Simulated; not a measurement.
# Run report: CH₃Si₂ (charge +1), geometry relaxation (part 1 of 2)

- system: CH₃Si₂, charge +1
- method: RKS PBE-D4/def2-SVP

Figures and captions count atoms from 1; the log counts them from 0 in places.

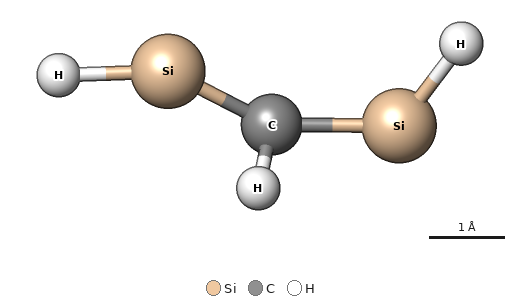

Figure 1. The input geometry (ball-and-stick view, seen on its broad side). Bond lengths as drawn: C–H 1.06 Å, C–Si 1.63 to 1.72 Å and H–Si 1.47 to 1.48 Å.

**Input file**
```yaml
crystal:
  periodic: [false, false, false]
  atoms:
    - {symbol: Si, position_ang: [-1.359540, -1.298731, -0.281996]}
    - {symbol: C, position_ang: [-0.077064, -0.291749, -0.347279]}
    - {symbol: Si, position_ang: [0.901861, 0.954402, 0.329218]}
    - {symbol: H, position_ang: [-2.153100, -2.366352, -0.920739]}
    - {symbol: H, position_ang: [0.620649, -1.084886, -0.435208]}
    - {symbol: H, position_ang: [0.608718, 1.570389, 1.635015]}
basis:
  gaussian: {orbitals: def2-SVP}
total_charge: 1
hamiltonian: {xc: pbe, dispersion: d4}
relax: {f_tol: 0.03, max_steps: 250}
```

Hardware: 2 threads of Arm Neoverse V2, 95 GiB of memory available, shared host.

Launched with:
```bash
dft run in.yaml --threads 2 --pin off --events-out ev --progress --plain --max-ram 4352MiB
```

**Log**
```
Functional definition: PBE
  name "PBE"
  cite "Perdew, Burke & Ernzerhof, Phys. Rev. Lett. 77, 3865 (1996) doi:10.1103/PhysRevLett.77.3865"
  parent pbe
  parameter kappa = 0.804
  parameter beta = 0.06672455060314922
  exchange = pbe_x(kappa = kappa, mu = beta*pi^2/3)
  correlation = pbe_c(beta = beta)
724 factors; their error is unknown
mean field evaluation 1: about -16788.9083 eV, gradient 9.1e1 eV
mean field evaluation 2: about -16665.7130 eV, gradient 1.6e2 eV
mean field evaluation 4: about -16787.4854 eV, gradient 6.3e1 eV
mean field evaluation 8: about -16812.3236 eV, gradient 5.7e0 eV
mean field evaluation 16: about -16812.4557 eV, gradient 1.2e-2 eV
mean field evaluation 32: about -16811.1757 eV, gradient 5.1e0 eV
mean field -16812.45573868 eV, -617.8463525048 hartree, gradient 2.1e-5 eV, S^2 0.000000; 2 other end points of the search recorded, 0 dependent functions left out
the calculation of the forces begins
reference -16812.45577036 eV, -617.8463536689 hartree; 18, 18 occupied and 47, 47 virtual orbitals, 724 factors
relax step   1: F+E_penalty+E_count = -16812.58078071 eV  Δ(F+E_penalty+E_count) = +0.000e0 eV  max|allowed force component| = 3.706e0 eV/Å  Δτ_max = 0.0000 Å  (83 SCF iters, accepted)
these checks for a lower state are left out or cut short: starts, cluster_reference, orbital_swaps, neighbouring_geometries, increment
724 factors; their error is unknown
mean field -16813.27687814 eV, -617.8765288234 hartree, gradient 1.7e-5 eV, S^2 0.000000; 0 other end points of the search recorded, 0 dependent functions left out
[... from here on the field's lines of each further geometry are left out, up to the last ...]
relax step   2: F+E_penalty+E_count = -16813.40064399 eV  Δ(F+E_penalty+E_count) = -8.199e-1 eV  max|allowed force component| = 1.949e0 eV/Å  Δτ_max = 0.1659 Å  (36 SCF iters, accepted)
relax step   3: F+E_penalty+E_count = -16813.56442416 eV  Δ(F+E_penalty+E_count) = -1.638e-1 eV  max|allowed force component| = 1.476e0 eV/Å  Δτ_max = 0.1960 Å  (36 SCF iters, accepted)
relax step   4: F+E_penalty+E_count = -16813.70725140 eV  Δ(F+E_penalty+E_count) = -1.428e-1 eV  max|allowed force component| = 9.505e-1 eV/Å  Δτ_max = 0.1999 Å  (35 SCF iters, accepted)
relax step   5: F+E_penalty+E_count = -16813.79991193 eV  Δ(F+E_penalty+E_count) = -9.266e-2 eV  max|allowed force component| = 4.872e-1 eV/Å  Δτ_max = 0.1950 Å  (35 SCF iters, accepted)
relax step   6: F+E_penalty+E_count = -16813.87286456 eV  Δ(F+E_penalty+E_count) = -7.295e-2 eV  max|allowed force component| = 5.460e-1 eV/Å  Δτ_max = 0.1927 Å  (36 SCF iters, accepted)
relax step   7: F+E_penalty+E_count = -16813.93693743 eV  Δ(F+E_penalty+E_count) = -6.407e-2 eV  max|allowed force component| = 5.429e-1 eV/Å  Δτ_max = 0.1992 Å  (36 SCF iters, accepted)
relax step   8: F+E_penalty+E_count = -16813.97028049 eV  Δ(F+E_penalty+E_count) = -3.334e-2 eV  max|allowed force component| = 3.578e-1 eV/Å  Δτ_max = 0.1941 Å  (30 SCF iters, accepted)
relax step   9: F+E_penalty+E_count = -16814.00642988 eV  Δ(F+E_penalty+E_count) = -3.615e-2 eV  max|allowed force component| = 2.564e-1 eV/Å  Δτ_max = 0.1097 Å  (30 SCF iters, accepted)
relax step  10: F+E_penalty+E_count = -16814.04708002 eV  Δ(F+E_penalty+E_count) = -4.065e-2 eV  max|allowed force component| = 3.828e-1 eV/Å  Δτ_max = 0.1979 Å  (36 SCF iters, accepted)
relax step  11: F+E_penalty+E_count = -16814.10646851 eV  Δ(F+E_penalty+E_count) = -5.939e-2 eV  max|allowed force component| = 3.847e-1 eV/Å  Δτ_max = 0.1960 Å  (36 SCF iters, accepted)
relax step  12: F+E_penalty+E_count = -16814.19113104 eV  Δ(F+E_penalty+E_count) = -8.466e-2 eV  max|allowed force component| = 3.816e-1 eV/Å  Δτ_max = 0.1951 Å  (36 SCF iters, accepted)
relax step  13: F+E_penalty+E_count = -16814.29916101 eV  Δ(F+E_penalty+E_count) = -1.080e-1 eV  max|allowed force component| = 3.608e-1 eV/Å  Δτ_max = 0.1952 Å  (30 SCF iters, accepted)
relax step  14: F+E_penalty+E_count = -16814.42830711 eV  Δ(F+E_penalty+E_count) = -1.291e-1 eV  max|allowed force component| = 3.499e-1 eV/Å  Δτ_max = 0.1960 Å  (30 SCF iters, accepted)
relax step  15: F+E_penalty+E_count = -16814.56359094 eV  Δ(F+E_penalty+E_count) = -1.353e-1 eV  max|allowed force component| = 4.071e-1 eV/Å  Δτ_max = 0.1962 Å  (30 SCF iters, accepted)
relax step  16: F+E_penalty+E_count = -16814.70237203 eV  Δ(F+E_penalty+E_count) = -1.388e-1 eV  max|allowed force component| = 5.019e-1 eV/Å  Δτ_max = 0.1996 Å  (30 SCF iters, accepted)
relax step  17: F+E_penalty+E_count = -16814.80483797 eV  Δ(F+E_penalty+E_count) = -1.025e-1 eV  max|allowed force component| = 4.465e-1 eV/Å  Δτ_max = 0.1951 Å  (29 SCF iters, accepted)
relax step  18: F+E_penalty+E_count = -16814.88376245 eV  Δ(F+E_penalty+E_count) = -7.892e-2 eV  max|allowed force component| = 6.469e-1 eV/Å  Δτ_max = 0.1949 Å  (30 SCF iters, accepted)
relax step  19: F+E_penalty+E_count = -16814.91366774 eV  Δ(F+E_penalty+E_count) = -2.991e-2 eV  max|allowed force component| = 1.946e-1 eV/Å  Δτ_max = 0.1946 Å  (30 SCF iters, accepted)
relax step  20: F+E_penalty+E_count = -16814.90802779 eV  Δ(F+E_penalty+E_count) = +5.640e-3 eV  max|allowed force component| = 3.619e-1 eV/Å  Δτ_max = 0.0744 Å  (29 SCF iters, rejected (line search))
relax step  21: F+E_penalty+E_count = -16814.92282399 eV  Δ(F+E_penalty+E_count) = -9.156e-3 eV  max|allowed force component| = 3.999e-2 eV/Å  Δτ_max = 0.0372 Å  (30 SCF iters, accepted)
relax step  22: F+E_penalty+E_count = -16814.92317364 eV  Δ(F+E_penalty+E_count) = -3.497e-4 eV  max|allowed force component| = 3.064e-2 eV/Å  Δτ_max = 0.0216 Å  (31 SCF iters, accepted)
the calculation of the forces begins
reference -16814.78697085 eV, -617.9320237068 hartree; 18, 18 occupied and 47, 47 virtual orbitals, 724 factors
relax step  23: F+E_penalty+E_count = -16814.92345622 eV  Δ(F+E_penalty+E_count) = -2.826e-4 eV  max|allowed force component| = 1.836e-2 eV/Å  Δτ_max = 0.0095 Å  (31 SCF iters, accepted)
```

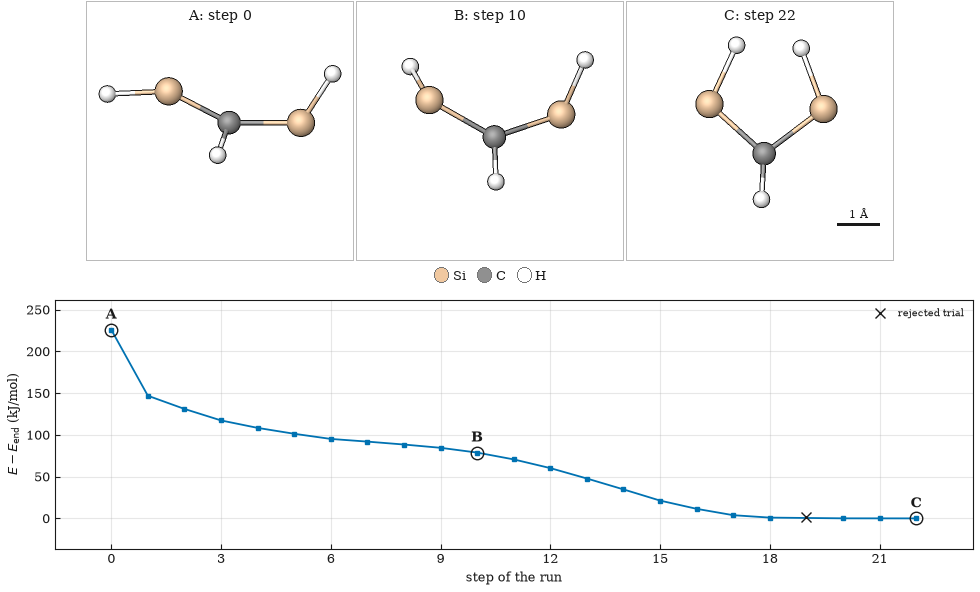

Figure 2. Frames of the relaxation (ball-and-stick view, seen on its broad side) above the curves, on which the letters mark them (the first geometry is step 0 here and step 1 in the log).

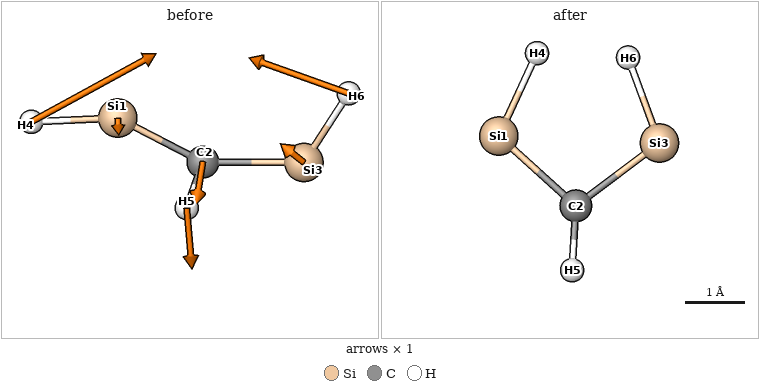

Figure 3. Before (left) and after (right) the relaxation, at one scale (ball-and-stick view, seen on its broad side). The orange arrows give the displacements, at true length. After 22 geometry steps the energy has fallen by 226.0 kJ/mol. The largest force component goes from 3.7 to 0.018 eV/Å. The line search rejected the trial step at point 19 (counted from 0) and went back. The atom that moves furthest after the best rigid fit is H4 (2.43 Å). By element the largest moves are H 2.43 Å, C 0.84 Å, Si 0.56 Å. Among the contacts that change: Si1–C2 1.632 → 1.775 Å, Si3–H6 1.473 → 1.558 Å, Si1–H4 1.476 → 1.554 Å, C2–Si3 1.723 → 1.775 Å. Among the angles that change: Si1–C2–Si3 151.3° → 100.7°, C2–Si1–H4 148.4° → 107.7°, Si1–C2–H5 93.4° → 129.2°. (Atoms are counted from 1 in the order of the input.)

```
724 factors; their error is unknown
mean field -16814.78694185 eV, -617.9320226411 hartree, gradient 9.4e-6 eV, S^2 0.000000; 1 other end points of the search recorded, 0 dependent functions left out
the calculation of the forces begins
reference -16814.78697085 eV, -617.9320237068 hartree; 18, 18 occupied and 47, 47 virtual orbitals, 724 factors
Total energy: -16814.92348522 eV, -617.9370405173 hartree
Atom 0 at    -1.110832    -1.410413    -0.357434 Å, force     0.008853    -0.008453    -0.005630 eV/Å
Atom 1 at     0.609349    -1.008086    -0.180451 Å, force    -0.018364    -0.007028     0.012290 eV/Å
Atom 2 at     0.499470     0.672463     0.381734 Å, force    -0.005318    -0.002067    -0.004588 eV/Å
Atom 3 at    -1.934518    -0.154248     0.040579 Å, force    -0.002873     0.008905     0.002075 eV/Å
Atom 4 at     1.494481    -1.639250    -0.362776 Å, force     0.004797     0.012013    -0.003779 eV/Å
Atom 5 at    -1.016426     1.022607     0.457360 Å, force     0.012905    -0.003369    -0.000368 eV/Å
Dipole moment:    -0.132240     0.085004     0.027041 e Å
```

**Trajectory as extended XYZ (Å, eV, eV/Å), 23 frames, from step=1 to step=23**
```
6
Properties=species:S:1:pos:R:3:forces:R:3 step=1 energy=-16812.58078
Si   -1.3595   -1.2987   -0.2820   -3.7060  -1.8625   1.3009
C    -0.0771   -0.2917   -0.3473    0.2652   2.6890   0.3369
Si    0.9019    0.9544    0.3292    2.3307   1.7037  -0.7688
H    -2.1531   -2.3664   -0.9207   -0.0810  -0.5885  -1.0103
H     0.6206   -1.0849   -0.4352    1.9206  -1.9989  -0.5899
H     0.6087    1.5704    1.6350   -0.7294   0.0572   0.7313
6
Properties=species:S:1:pos:R:3:forces:R:3 step=2 energy=-16813.40064
Si   -1.4285   -1.3150   -0.1320   -1.9491  -1.2759   0.3367
C    -0.0690   -0.3177   -0.2067    1.3979   0.4524   0.1043
Si    1.0100    0.9957    0.2939    0.6237   0.8448  -0.1683
H    -2.1424   -2.3409   -1.0228    0.2834   0.1942  -0.2152
H     0.6510   -1.1305   -0.5564   -0.2156  -0.1491  -0.1222
H     0.5203    1.5914    1.6030   -0.1403  -0.0664   0.0646
6
Properties=species:S:1:pos:R:3:forces:R:3 step=3 energy=-16813.56442
Si   -1.5023   -1.3468   -0.0039   -0.2753  -0.6762  -0.2753
C    -0.0373   -0.3935   -0.0287    1.4763   0.1432  -0.7768
Si    1.0328    1.0689    0.2267   -0.7227  -0.4287   0.1161
H    -2.0603   -2.2669   -1.1416    0.2190   0.4936   0.2882
H     0.6058   -1.1842   -0.6371   -0.8699   0.4096   0.7237
H     0.5028    1.6057    1.5638    0.1726   0.0585  -0.0759
6
Properties=species:S:1:pos:R:3:forces:R:3 step=4 energy=-16813.70725
Si   -1.4230   -1.4915    0.0860   -0.5136  -0.3406  -0.5946
C    -0.0311   -0.4097   -0.0472    0.9505  -0.2786  -0.2430
Si    0.9348    1.1130    0.1638   -0.5183  -0.1563  -0.0523
H    -2.0594   -2.0882   -1.2312    0.2891   0.3571   0.5504
H     0.5874   -1.2695   -0.5462   -0.3469   0.5246   0.4364
H     0.5328    1.6289    1.5538    0.1393  -0.1062  -0.0969
6
Properties=species:S:1:pos:R:3:forces:R:3 step=5 energy=-16813.79991
Si   -1.4125   -1.5534    0.0937   -0.4378  -0.1937  -0.3403
C    -0.0251   -0.4402   -0.0079    0.4070  -0.2710  -0.3922
Si    0.7876    1.1799    0.0548   -0.3096  -0.1742   0.4218
H    -2.0389   -1.9776   -1.2818    0.2552   0.3029   0.4872
H     0.6163   -1.2983   -0.4305    0.0112   0.3969   0.2220
H     0.6141    1.5726    1.5507    0.0741  -0.0610  -0.3984
```
